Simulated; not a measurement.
## AlP (F-43m) under biaxial strain in the (001) plane

Aim: how do the optical modes of AlP (F-43m) shift and split under this strain?

Main program and level: unnamed code; DFT PBE, scalar-relativistic, plane waves, PAW; PAW set soft_1.

The database entry behind the starting cell differs from later determinations by our own check (0.1 to 0.3 % short, probably kX units), so it need not match the best structure at ambient conditions.

### Step 1. Starting point

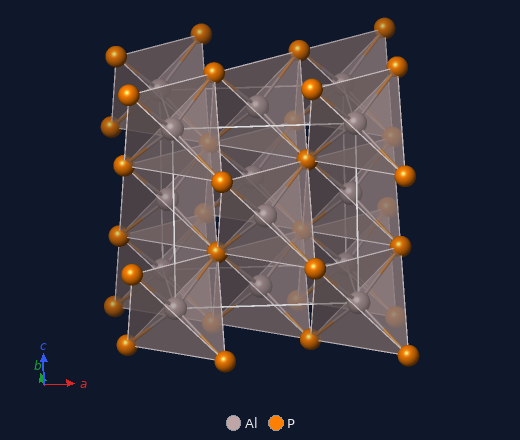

Start, viewed slightly off an axis; aluminium light grey, phosphorus orange. This picture shows the conventional cell, with its axes. Some periodic images of atoms are drawn too.

### Step 2. Relaxation

Harmonic phonons are second derivatives at a point where the forces vanish, and they are wanted at zero stress, so atoms and cell are relaxed first.

input.yaml

```yaml
crystal:
  lattice:
    - [0.0, 2.7255, 2.7255]
    - [2.7255, 0.0, 2.7255]
    - [2.7255, 2.7255, 0.0]
  atoms:
    - { symbol: Al, position: [0.0, 0.0, 0.0] }
    - { symbol: P, position: [0.75, 0.75, 0.75] }
kpoints:
  mp_grid: { grid: [8, 8, 8] }
hamiltonian:
  xc: pbe
  pseudopotentials: { kind: paw, paw: { folder: soft_1 } }
scf:
  occupations: { method: gaussian, width: 0.02 }
output:
  forces: true
  stress: true
  eigenvalues: true
  write_density: true
  write_potential: true
  elf: true
  volumetric_format: npy
relax:
  adjacent_minimum: "off"
  f_tol: 0.005
  max_steps: 80
  cell: { stress_tol: 0.05 }
```

Launch:

```bash
> dft run input.yaml --threads 4 --pin off --max-ram 10240MiB --backend cpu --events-out ev --progress --plain --runs-dir out
```

Numbers of over 12 decimals in the logs are rounded to 6 here.

What it wrote:

```text
Engine: dft, aarch64-unknown-linux-gnu
Pseudopotentials: kind: paw
Pseudopotential: Al, paw, valence charge 3, recommended cutoff 420 eV (normal), soft_1/Al.paw
Pseudopotential: P, paw, valence charge 5, recommended cutoff 420 eV (normal), soft_1/P.paw
Functional definition: PBE
  parameter kappa = 0.804
  parameter beta = 0.066725
  exchange = pbe_x(kappa = kappa, mu = beta*pi^2/3)
  correlation = pbe_c(beta = beta)
Crystal: 2 atoms, lattice volume = 40.492 Å³
Basis set: ecut = 420 eV, 749 PW (Γ), exchange–correlation on 54×54×54 points (8 copies of the dense FFT grid, shifted against one another)
Bands: 8, of which v1, the nominal top of the filled ones, is band 4 counted from 1 (3 counted from 0)
Symmetry: 24 space group operations
Space group: F-43m (ITA 216), of the structure as read, at distance tolerance 3.4e-5 Å
k-points: 29 of 512 (time reversal used)
Non-local potential: Al, projectors of the file, l = 0: 2, l = 1: 2, l = 2: 1
Non-local potential: P, projectors of the file, l = 0: 2, l = 1: 2, l = 2: 1
PAW form: soft (Blöchl's): semilocal exchange-correlation on the pseudo side does not see the compensation charge
PAW one-centre angular grid: Al, 110 points (default); XC on 64 Gauss nodes
PAW one-centre angular grid: P, 110 points (default); XC on 64 Gauss nodes
Initial density: superposition of atomic densities (chi_scale 0.1, normalization cell, long waves kept (reshape's long-wave potential 0.00 eV rms))
Initial wavefunctions: pseudopotential atomic-orbital guess
Functional: x = pbe(κ = 0.804, μ = 0.219515), c = pbe(β = 0.066725)
SCF iter   1: F=—  HF=-1294.714191 eV  |F-HF|=—  |Δ(HF+E_count)|=         —  Δρ=4.50e-2  dr2=1.06e0  ethr=3.10e-3  ⟨swp⟩=6.4  Hψ=2296  notcnv=0
preconditioner: auto → none  [insulator: Δε(μ)=2.145 eV  Ē_g=10.246 eV  σ=0.020 eV  W_gap=1.00  n_scr=8 (ndim 8)  ℏωp=16.5 eV  f_vac=0.000  D(μ)=0.00/eV (n_scr^D=0)  ε∞_Penn≈3.6]
SCF iter   2: F=—  HF=-1294.450530 eV  |F-HF|=—  |Δ(HF+E_count)|=   2.64e-1  Δρ=1.90e-2  dr2=1.02e-1  ethr=3.10e-3  ⟨swp⟩=3.3  Hψ=738  notcnv=0
SCF iter   3: F=—  HF=-1294.435612 eV  |F-HF|=—  |Δ(HF+E_count)|=   1.49e-2  Δρ=6.34e-3  dr2=1.30e-2  ethr=1.28e-3  ⟨swp⟩=2.0  Hψ=327  notcnv=0
SCF iter   4: F=—  HF=-1294.434386 eV  |F-HF|=—  |Δ(HF+E_count)|=   1.23e-3  Δρ=5.01e-4  dr2=8.80e-5  ethr=1.62e-4  ⟨swp⟩=3.0  Hψ=421  notcnv=0
SCF iter   5: F=—  HF=-1294.434445 eV  |F-HF|=—  |Δ(HF+E_count)|=   5.90e-5  Δρ=6.22e-5  dr2=1.21e-6  ethr=1.10e-6  ⟨swp⟩=2.2  Hψ=337  notcnv=0
SCF iter   6: F=-1294.434446 eV  HF=-1294.434446 eV  |F-HF|=1.27e-8  |Δ(HF+E_count)|=   1.02e-6  Δρ=1.49e-5  dr2=5.23e-8  ethr=1.25e-9  ⟨swp⟩=12.0  Hψ=2008  notcnv=0
SCF 1 converged in 6 iterations: F = -1294.434446 eV  dr2 = 5.23e-8
  greatest PAW one-centre occupation: 0.774 electrons in one spin orbital (limit 2), on the P atom at site 1 (counted from 0), in its partial waves of l = 0
relax step   1: F+E_penalty+E_count = -1294.43444575 eV  Δ(F+E_penalty+E_count) = +0.000e0 eV  max|allowed force component| = 1.619e-16 eV/Å  Δτ_max = 0.0000 Å  P = +2.722 GPa  Ω = 40.492 Å³  (6 SCF iters, dr2 threshold 1.00e-7 eV, accepted)
Crystal: 2 atoms, lattice volume = 41.419 Å³
Basis set: ecut = 420 eV, 869 PW (Γ), exchange–correlation on 54×54×54 points (8 copies of the dense FFT grid, shifted against one another)
Initial density: handed on by an earlier stage of this run
Initial wavefunctions: those handed on with the density
iter 1 solved again at ethr=1.30e-5 eV; its pass at ethr=3.10e-3 eV (dr2=1.04e-3 eV) is discarded
SCF iter   1: F=—  HF=-1294.444410 eV  |F-HF|=—  |Δ(HF+E_count)|=         —  Δρ=1.23e-3  dr2=1.03e-3  ethr=1.30e-5  ⟨swp⟩=2.4  Hψ=2358  notcnv=0
preconditioner: auto → none  [insulator: Δε(μ)=1.602 eV  Ē_g=9.886 eV  σ=0.020 eV  W_gap=1.00  n_scr=8 (ndim 8)  ℏωp=16.3 eV  f_vac=0.000  D(μ)=0.00/eV (n_scr^D=0)  ε∞_Penn≈3.7]
SCF iter   2: F=—  HF=-1294.444113 eV  |F-HF|=—  |Δ(HF+E_count)|=   2.98e-4  Δρ=4.51e-4  dr2=9.49e-5  ethr=1.29e-5  ⟨swp⟩=2.1  Hψ=348  notcnv=0
SCF iter   3: F=—  HF=-1294.444113 eV  |F-HF|=—  |Δ(HF+E_count)|=   3.85e-7  Δρ=1.21e-4  dr2=8.36e-6  ethr=1.19e-6  ⟨swp⟩=2.0  Hψ=321  notcnv=0
SCF iter   4: F=—  HF=-1294.444113 eV  |F-HF|=—  |Δ(HF+E_count)|=   2.06e-7  Δρ=2.68e-5  dr2=2.18e-7  ethr=1.04e-7  ⟨swp⟩=2.4  Hψ=352  notcnv=0
SCF iter   5: F=-1294.444114 eV  HF=-1294.444114 eV  |F-HF|=2.52e-9  |Δ(HF+E_count)|=   2.27e-7  Δρ=1.99e-6  dr2=1.31e-9  ethr=2.50e-9  ⟨swp⟩=10.9  Hψ=1823  notcnv=0
SCF 2 converged in 5 iterations: F = -1294.444114 eV  dr2 = 1.31e-9
  greatest PAW one-centre occupation: 0.773 electrons in one spin orbital (limit 2), on the P atom at site 1 (counted from 0), in its partial waves of l = 0
relax step   2: F+E_penalty+E_count = -1294.44411351 eV  Δ(F+E_penalty+E_count) = -9.668e-3 eV  max|allowed force component| = 1.735e-17 eV/Å  Δτ_max = 0.0000 Å  P = +0.688 GPa  Ω = 41.419 Å³  energy of the carried Pulay correction = -8.072e-5 eV  (5 SCF iters, dr2 threshold 2.00e-7 eV, accepted)
Crystal: 2 atoms, lattice volume = 41.742 Å³
iter 1 solved again at ethr=1.49e-6 eV; its pass at ethr=3.10e-3 eV (dr2=1.19e-4 eV) is discarded
SCF iter   1: F=—  HF=-1294.444823 eV  |F-HF|=—  |Δ(HF+E_count)|=         —  Δρ=4.13e-4  dr2=1.19e-4  ethr=1.49e-6  ⟨swp⟩=2.3  Hψ=2236  notcnv=0
preconditioner: auto → none  [insulator: Δε(μ)=1.626 eV  Ē_g=9.853 eV  σ=0.020 eV  W_gap=1.00  n_scr=8 (ndim 8)  ℏωp=16.3 eV  f_vac=0.000  D(μ)=0.00/eV (n_scr^D=0)  ε∞_Penn≈3.7]
SCF iter   2: F=—  HF=-1294.444810 eV  |F-HF|=—  |Δ(HF+E_count)|=   1.30e-5  Δρ=1.52e-4  dr2=1.10e-5  ethr=1.49e-6  ⟨swp⟩=2.1  Hψ=347  notcnv=0
SCF iter   3: F=—  HF=-1294.444808 eV  |F-HF|=—  |Δ(HF+E_count)|=   2.07e-6  Δρ=4.19e-5  dr2=1.01e-6  ethr=1.37e-7  ⟨swp⟩=2.0  Hψ=320  notcnv=0
SCF iter   4: F=-1294.444808 eV  HF=-1294.444808 eV  |F-HF|=2.35e-8  |Δ(HF+E_count)|=   4.77e-8  Δρ=9.28e-6  dr2=2.64e-8  ethr=2.50e-9  ⟨swp⟩=11.2  Hψ=1855  notcnv=0
SCF 3 converged in 4 iterations: F = -1294.444808 eV  dr2 = 2.64e-8
relax step   3: F+E_penalty+E_count = -1294.44480769 eV  Δ(F+E_penalty+E_count) = -6.942e-4 eV  max|allowed force component| = 4.973e-17 eV/Å  Δτ_max = 0.0000 Å  P = +0.032 GPa  Ω = 41.742 Å³  energy of the carried Pulay correction = -1.085e-4 eV  (4 SCF iters, dr2 threshold 2.00e-7 eV, accepted)
Initial wavefunctions: pseudopotential atomic-orbital guess (no wavefunctions were taken with the density)
iter 1 solved again at ethr=4.63e-7 eV; its pass at ethr=3.10e-3 eV (dr2=3.71e-5 eV) is discarded
SCF iter   1: F=—  HF=-1294.444914 eV  |F-HF|=—  |Δ(HF+E_count)|=         —  Δρ=1.55e-5  dr2=3.60e-8  ethr=4.63e-7  ⟨swp⟩=3.4  Hψ=3065  notcnv=0
eigensolver tolerance schedule: the retry pair's looser diagonalisation over-reported the residual by 1027.46 of it (diagonalisation noise at 0.18 of the residual, at the tolerance the schedule requests for it); recorded, not acted on — ethr = c·dr2/N_el stays at c = 1.0e-1
preconditioner: auto → none  [insulator: Δε(μ)=1.631 eV  Ē_g=9.855 eV  σ=0.020 eV  W_gap=1.00  n_scr=8 (ndim 8)  ℏωp=16.3 eV  f_vac=0.000  D(μ)=0.00/eV (n_scr^D=0)  ε∞_Penn≈3.7]
SCF iter   2: F=—  HF=-1294.444935 eV  |F-HF|=—  |Δ(HF+E_count)|=   2.14e-5  Δρ=8.21e-6  dr2=9.11e-9  ethr=4.50e-10  ⟨swp⟩=2.8  Hψ=396  notcnv=0
SCF iter   3: F=—  HF=-1294.444935 eV  |F-HF|=—  |Δ(HF+E_count)|=   7.14e-8  Δρ=1.30e-6  dr2=1.23e-9  ethr=1.14e-10  ⟨swp⟩=2.0  Hψ=341  notcnv=0
SCF iter   4: F=—  HF=-1294.444935 eV  |F-HF|=—  |Δ(HF+E_count)|=  1.79e-10  Δρ=3.27e-7  dr2=4.52e-11  ethr=1.53e-11  ⟨swp⟩=2.4  Hψ=332  notcnv=0
SCF iter   5: F=-1294.444935 eV  HF=-1294.444935 eV  |F-HF|=2.50e-12  |Δ(HF+E_count)|=  2.59e-11  Δρ=6.56e-8  dr2=1.15e-12  ethr=1.00e-12  ⟨swp⟩=7.1  Hψ=1297  notcnv=0
SCF 4 converged in 5 iterations: F = -1294.444935 eV  dr2 = 1.15e-12
relax step   4: F+E_penalty+E_count = -1294.44493499 eV  Δ(F+E_penalty+E_count) = -1.273e-4 eV  max|allowed force component| = 6.823e-17 eV/Å  Δτ_max = 0.0000 Å  P = +0.038 GPa  Ω = 41.742 Å³  stress off target by 3.76e-2 GPa  SCF on the basis re-selected at this cell (its energy is not comparable with the rows above)  (5 SCF iters)
basis re-selected at this cell: Δ(F+E_penalty+E_count) = -1.273e-4 eV, ΔP = +0.006 GPa vs the last step (what re-selecting the basis moved, of the pressure what is left beyond the Pulay correction that the steps carried, after the strain that the cell walked since its last selection, with what the two solves' SCF thresholds leave and, on support functions, any second-order correction that the steps lacked; it is no m [...]
SCF converged after 5 iterations
Free energy (F): -1294.444935 eV
Harris-Foulkes:  -1294.444935 eV  (|F-HF|=2.50e-12)
Internal energy: -1294.444935 eV  (E = F + TS)
E sigma→0 (E₀):  -1294.444935 eV
Fermi energy:    5.606193 eV
--- Per-component energies (eV) ---
  E_band       = 3.294641
  E_kinetic    = 91.419732
  E_local      = -80.273956  (includes V_loc(G=0)·N_el)
  E_nonlocal   = 42.420859
  E_hartree    = 25.553964
  E_xc         = -110.616964
  E_vxc        = -90.161556  (∫ρ·V_xc dr)
  E_paw        = -1027.671054  (= ΣΔE_a)
  E_vpaw       = -11.218371  (= ΣTr[D̂ρ^β])
  E_aug_tail   = -0.000002  (compensation charges beyond the density's cutoff)
  E_ewald      = -235.277514
  E_smearing   = -0.000000  (= −TS)
  E_closure    = 0.000000  (closes the sum)
  Σ components = -1294.444935   (vs F -1294.444935, Δ=0.00e0)
--- Forces (eV/Å), atoms counted from 1 ---
  atom   1  Al    -0.00000000     0.00000000     0.00000000
  atom   2  P      0.00000000     0.00000000    -0.00000000
  max |Σ_I F_I| component: 3.93e-17 eV/Å
--- Stress (GPa, compression-positive) ---
        0.037603      -0.000000       0.000000
        0.000000       0.037603       0.000000
       -0.000000       0.000000       0.037603
  P = ⅓ Tr σ = 0.0376 GPa (0.376 kbar)
--- Band table (eV; the first three rows and the last of 29) ---
  k-point 0: bands = ["-6.5630", "4.7909", "4.7909", "4.7909", "7.8827", "9.3185", "9.3185", "9.3185"]
  k-point 1: bands = ["-6.3958", "3.5774", "4.6469", "4.6469", "8.3555", "9.5941", "9.5941", "9.7823"]
  k-point 2: bands = ["-5.9264", "1.6663", "4.3596", "4.3596", "8.0190", "9.9014", "9.9014", "11.5640"]
  k-point 28: bands = ["-4.2661", "-0.0580", "1.7185", "2.0667", "9.1071", "10.6056", "10.9127", "11.0834"]
--- Relaxed structure (3 steps of the walk, 3 accepted, 1 SCFs on fresh bases) ---
  F+E_penalty+E_count = -1294.44493499 eV   max|allowed force component| = 6.823e-17 eV/Å   (the final SCF, on the basis selected at the relaxed cell)
  cell:  # Å, volume = 41.7419 Å³
    - [0, 2.753260, 2.753260]
    - [2.753260, 0, 2.753260]
    - [2.753260, 2.753260, 0]
  atoms:
    - { symbol: Al, position: [0, 0, 0] }
    - { symbol: P, position: [0.750000, 0.750000, 0.750000] }
```

The job ended after 1.8 s (4 threads of Arm Neoverse V1, shared host; peak memory 0.3 GiB).

The steps of the relaxation:

```
step  energy less that of the first step (eV)  largest force component (eV/Å)  pressure (GPa)  volume (Å³)
   1                                   0.0000                          0.0000            2.72        40.49
   2                                  -0.0097                          0.0000            0.69        41.42
   3                                  -0.0104                          0.0000            0.03        41.74
  4*                                  -0.0105                          0.0000            0.04        41.74
```

Relaxation steps marked * repeat the geometry before them on a plane-wave basis chosen anew for their cell, so energy and pressure can jump there.

The run keeps the 24 symmetry operations that it works with, so distortions that break them were not tested.

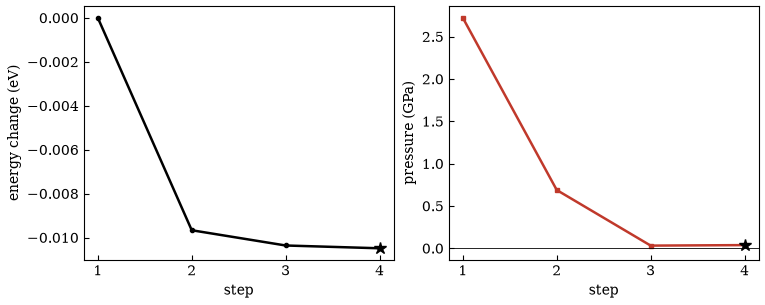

Energy and pressure along the relaxation. Stars mark steps on a basis chosen anew.

```
conventional cell, symmetrised  before  after  change
                         a (Å)   5.451  5.507  +1.0 %
                         b (Å)   5.451  5.507  +1.0 %
                         c (Å)   5.451  5.507  +1.0 %
              volume (Å³/atom)   20.25  20.87  +3.1 %
```

Final coordinates:

```cif
data_structure
_symmetry_space_group_name_H-M 'P 1'
_symmetry_Int_Tables_number 1
_cell_length_a 3.8937
_cell_length_b 3.8937
_cell_length_c 3.8937
_cell_angle_alpha 60.000
_cell_angle_beta 60.000
_cell_angle_gamma 60.000
_cell_volume 41.74
loop_
_atom_site_label
_atom_site_type_symbol
_atom_site_fract_x
_atom_site_fract_y
_atom_site_fract_z
_atom_site_occupancy
Al1 Al 0.00000 0.00000 0.00000 1
P2 P 0.75000 0.75000 0.75000 1
```

This step gave:

```
pressure          : 0.03760 GPa
gap on the k-mesh : 1.631 eV
volume per atom   : 20.87 Å³
```

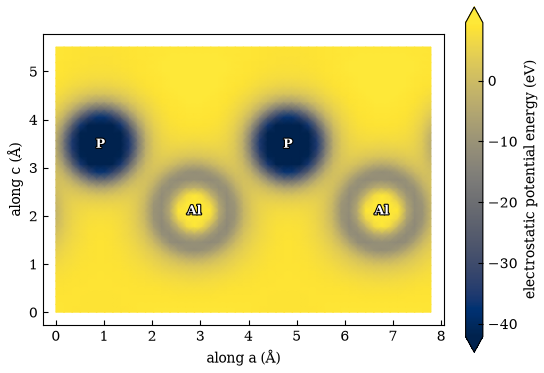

Electrostatic potential energy in the ac plane of a cell with a along [110], b along [-110] and c along [001] of the cube at fractional y = 0.000, with atoms of Al and P within 0.2 Å of it. With pseudopotentials it is smooth inside the atoms' cores, unlike the true potential. The map starts off the cell's origin, so that atoms lie inside it.

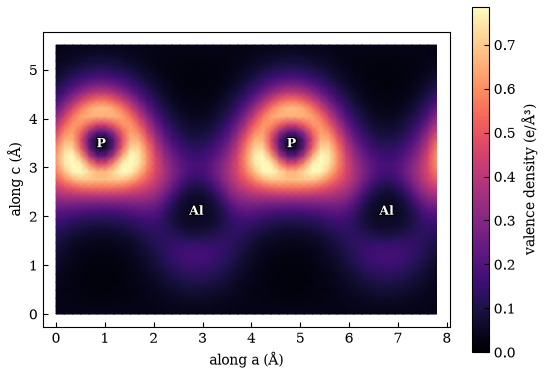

Valence density in the ac plane of a cell with a along [110], b along [-110] and c along [001] of the cube at fractional y = 0.000, with atoms of Al and P within 0.2 Å of it. It is the smooth field of the valence electrons, not physical close to the nuclei. The map starts off the cell's origin, so that atoms lie inside it.

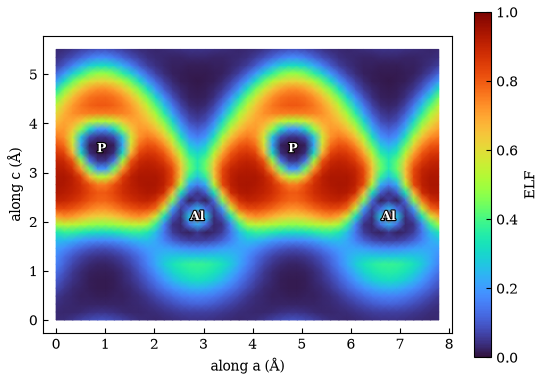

ELF in the ac plane of a cell with a along [110], b along [-110] and c along [001] of the cube at fractional y = 0.000, with atoms of Al and P within 0.2 Å of it. It is the smooth field of the valence electrons, not physical close to the nuclei. The map starts off the cell's origin, so that atoms lie inside it.

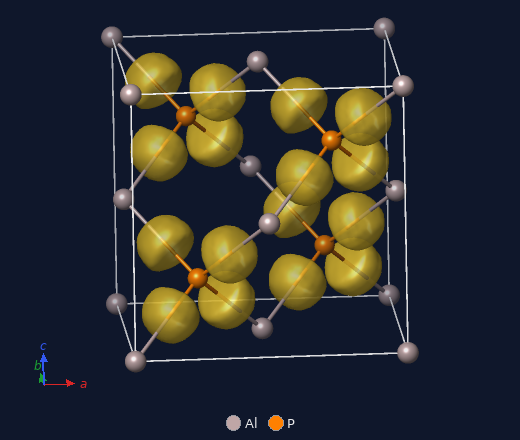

Surface of ELF = 0.85. Bonds to atoms that aren't drawn are left out.

In this step the volume went from 20.25 to 20.87 Å³/atom.

### Step 3. Tight relaxation

A first tight relaxation and response on 8×8×8 k points, not shown, drew a warning on the mesh, so the tight relaxation is repeated on 12×12×12 points.

input.yaml

```yaml
crystal:
  lattice:
    - [0.0, 2.7535785374, 2.7535785374]
    - [2.7535785374, 0.0, 2.7535785374]
    - [2.7535785374, 2.7535785374, 0.0]
  atoms:
    - { symbol: Al, position: [0.0, 0.0, 0.0] }
    - { symbol: P, position: [0.75, 0.75, 0.75] }
kpoints:
  mp_grid: { grid: [12, 12, 12] }
hamiltonian:
  xc: pbe
  pseudopotentials: { kind: paw, paw: { folder: soft_1 } }
scf:
  occupations: { method: fixed }
output:
  forces: true
  stress: true
  eigenvalues: true
relax:
  adjacent_minimum: "off"
  f_tol: 0.001
  max_steps: 60
  cell: { stress_tol: 0.01 }
```

What it wrote:

```text
[...]
Crystal: 2 atoms, lattice volume = 41.756 Å³
Basis set: ecut = 420 eV, 869 PW (Γ), exchange–correlation on 54×54×54 points (8 copies of the dense FFT grid, shifted against one another)
Bands: 8, of which v1, the nominal top of the filled ones, is band 4 counted from 1 (3 counted from 0)
Symmetry: 24 space group operations
[...]
k-points: 72 of 1728 (time reversal used)
[...]
P = ⅓ Tr σ = 0.0055 GPa (0.055 kbar)
--- Band table (eV; the first three rows and the last of 72) ---
[...]
--- Relaxed structure (1 steps of the walk, 1 accepted, 1 SCFs on fresh bases) ---
[...]
cell:  # Å, volume = 41.7563 Å³
    - [0.0, 2.7535785374, 2.7535785374]
    - [2.7535785374, 0.0, 2.7535785374]
    - [2.7535785374, 2.7535785374, 0.0]
  atoms:
    - { symbol: Al, position: [0.0, 0.0, 0.0] }
    - { symbol: P, position: [0.750000, 0.750000, 0.750000] }
[key lines of the parts left out:]
SCF converged after 5 iterations
Free energy (F): -1294.445861 eV
Fermi energy:    4.786908 eV
```

It took 1.9 s on 4 threads; peak memory 0.33 GiB.

Little changed from the start: no atom moved by 0.005 Å and no cell edge by 0.1 %.

Numbers from this step:

| Property | Result |
| --- | --- |
| pressure | 0.005522 GPa |
| gap on the k-mesh | 1.632 eV |
| volume per atom | 20.88 Å³ |

The forces vanish by symmetry and the pressure is 0.006 GPa, within the tolerances set. The cell now holds 20.88 Å³/atom.

(Part 1 of 3 ends here.)

[Logs are printed without paths, hosts, clocks, repeated set-up lines and the standing remarks that a program may print on its own settings, such as how far it seeks lower states.]

[Hosts, paths, dates, database ids (printed as entryN), source tags and the programs' standing remarks are cut or masked in the printed files.]
